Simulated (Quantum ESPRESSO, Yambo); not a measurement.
InP (F-43m), treated twice.

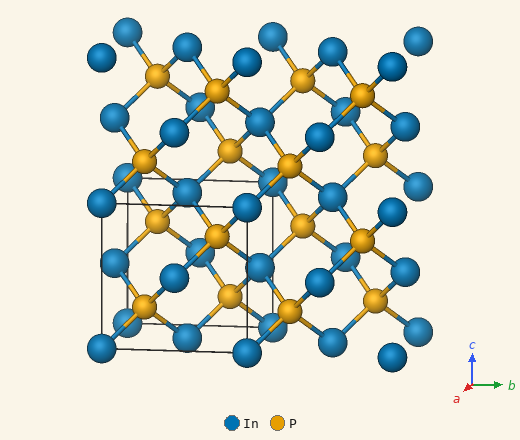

The structure (indium blue, phosphorus orange). Bonds to atoms that aren't drawn are left out. 1×2×2 conventional cells are drawn. Some periodic images of atoms are drawn too.

The database entry behind the starting cell differs from later determinations by our own check (0.1 to 0.3 % short, probably kX units), so it need not match the best structure at ambient conditions.

```
In P
1.0
     0.00000    2.93050    2.93050
     2.93050    0.00000    2.93050
     2.93050    2.93050    0.00000
In P
1 1
Direct
  0.00000 0.00000 0.00000
  0.25000 0.25000 0.25000
```

The cell and positions come from the Crystallography Open Database and are kept as given unless a step says otherwise.

The first (Yambo, G0W0 on PBE, norm-conserving files, 4×4×4 mesh, 140 bands, screening to 142.9 eV, Godby-Needs plasmon pole) moved the gap on the mesh from 0.71 eV to 1.05 eV.

What gap does the second give (Yambo, one-shot Hartree-Fock on PBE, norm-conserving files, 4×4×4 mesh, 140 bands, static)?

6.00 eV, that is +4.95 eV from the first. Without screening, exchange opens the gap far too much.

The 4×4×4 mesh is coarse for this cell, which bears on the long-range parts of exchange and screening.

The norm-conserving file of at least one element keeps a d shell over frozen s and p shells of the same row. Exchange with those shells is missing from the self-energy, an error of 0.3 to 0.9 eV in cases checked, whose sign depends on which edge lies on those atoms.

Wall times in the study that this comes from, which may hold more runs than are used here (InP, 2 atoms, cutoff 62 Ry), all on 4 MPI ranks of Arm Neoverse V1, shared host:

| program | run | level | k-mesh | bands | screening cutoff | frequencies | wall time |
| --- | --- | --- | --- | --- | --- | --- | --- |
| Quantum ESPRESSO's pw.x | SCF | PBE | 6×6×6 | – | – | – | 4 s |
| Quantum ESPRESSO's pw.x | states at fixed density | PBE | 4×4×4 | 332 | – | – | 29 s |

Each time is that of one step. Some steps read the files of earlier runs, which need not all be listed here.

[Paths, hosts, dates, memory and timing lines, banners, echoed tables and standing remarks are left out of the program output.]

[Logs are printed without paths, hosts, clocks, repeated set-up lines and the standing remarks that a program may print on its own settings, such as how far it seeks lower states.]

[Runs of the session that timed out or met a known fault of the program may be left out.]

[Hosts, paths, dates, database ids (printed as entryN), source tags and the programs' standing remarks are cut or masked in the printed files.]

[This study's Quantum ESPRESSO runs used version 7.5.]
